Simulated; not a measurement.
# Formation energy of Ca_Al in Al₂O₃

Ca on an Al site (Ca_Al) in Al₂O₃ (R3̄c), in a supercell of 80 atoms. The energies are PBEsol results of an electronic-structure code. Formation energies are given with chemical potentials of the pure elements. For Al that is the Al-rich limit. Other conditions shift all charge states alike, by an amount that depends on the compounds of Ca too. The solid line is the lowest formation energy, dotted lines continue each charge state, and the slope is the charge.

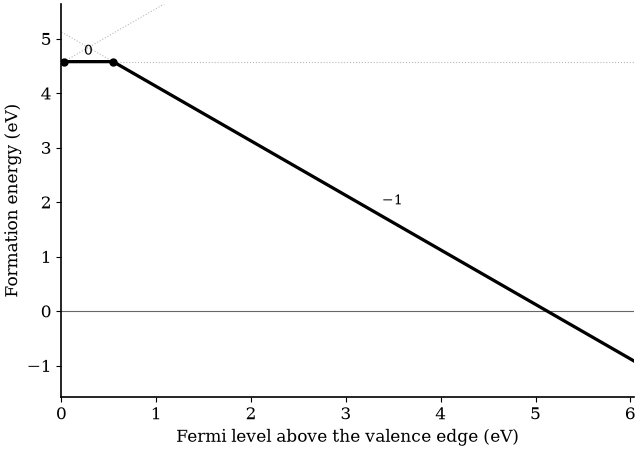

## Read from the plot

1. Which charge state is the lowest with the Fermi level 4.8 eV above the valence edge, and what does the defect cost there?
2. Where is the level ε(+1/0)?
3. Does it act as a donor or an acceptor when the Fermi level is in the middle of the gap?

## Answers

1. −1, at 0.32 eV.
2. 0.02 eV above the valence edge, which is 6.01 eV below the conduction edge.
3. As an acceptor: it is negatively charged.

Levels within about 0.2 eV of a band edge can't be told from shallow ones in a cell of 80 atoms. Where a line runs below zero the crystal would take up the defect until the Fermi level has moved. Charge states from +1 to −1 were run. The corrections for finite cell size reach 0.29 eV. The gap of 6.04 eV is that of PBEsol, which is as a rule too small; with a hybrid functional levels can move by an eV or more too. The chemical potential of Ca is that of the pure element; where a compound with the host's elements holds it more firmly, the true limit is lower, which raises all these energies alike and leaves the levels alone.

Unless a measurement is named, the values are calculated.

Wall times in the study that this comes from, which may hold more runs than are used here, all on 4 threads of Arm Neoverse V1, shared host:

| run | level | formula | atoms | charge | k-mesh | cutoff | runs | wall time |
| --- | --- | --- | --- | --- | --- | --- | --- | --- |
| relaxation of atoms | PBEsol | CaAl31O48 | 80 | -1 | 1×1×1 | 420 eV | 1 | 56 s |
| relaxation of atoms | PBEsol, spin-polarised | CaAl31O48 | 80 | 0 | 1×1×1 | 420 eV | 1 | 3.2 min |
| relaxation of atoms | PBEsol | CaAl31O48 | 80 | +1 | 1×1×1 | 420 eV | 1 | 77 s |
| relaxation of atoms | PBEsol, spin-polarised | CaAl31O48 | 80 | +1 | 1×1×1 | 420 eV | 1 | 3.1 min |
| relaxation of atoms and bands | PBEsol | Al2O3 | 10 | 0 | 2×2×2 | 420 eV | 1 | 2.9 s |
| SCF, from a saved state | PBEsol | CaAl31O48 | 80 | -1 | 2×2×2 | 420 eV | 1 | 77 s |
| SCF, from a saved state | PBEsol, spin-polarised | CaAl31O48 | 80 | 0 | 2×2×2 | 420 eV | 3 | 3.4 to 3.7 min each |
| SCF and fields at the nuclei, from a saved state | PBEsol, spin-polarised | CaAl31O48 | 80 | 0 | 2×2×2 | 420 eV | 1 | 3.3 min |
| SCF, from a saved state | PBEsol | CaAl31O48 | 80 | +1 | 2×2×2 | 420 eV | 1 | 74 s |
| SCF and fields at the nuclei, from a saved state | PBEsol, spin-polarised | CaAl31O48 | 80 | +1 | 2×2×2 | 420 eV | 1 | 2.8 min |
| SCF and bands | PBEsol | Al2O3 | 10 | 0 | 4×4×4 | 420 eV | 1 | 3.2 s |
| place-levels (post-processing) | PBEsol | CaAl31O48 | 80 | 0 | – | – | 1 | 0.49 s |

Each time is that of one step. Some steps read the files of earlier runs, which need not all be listed here.
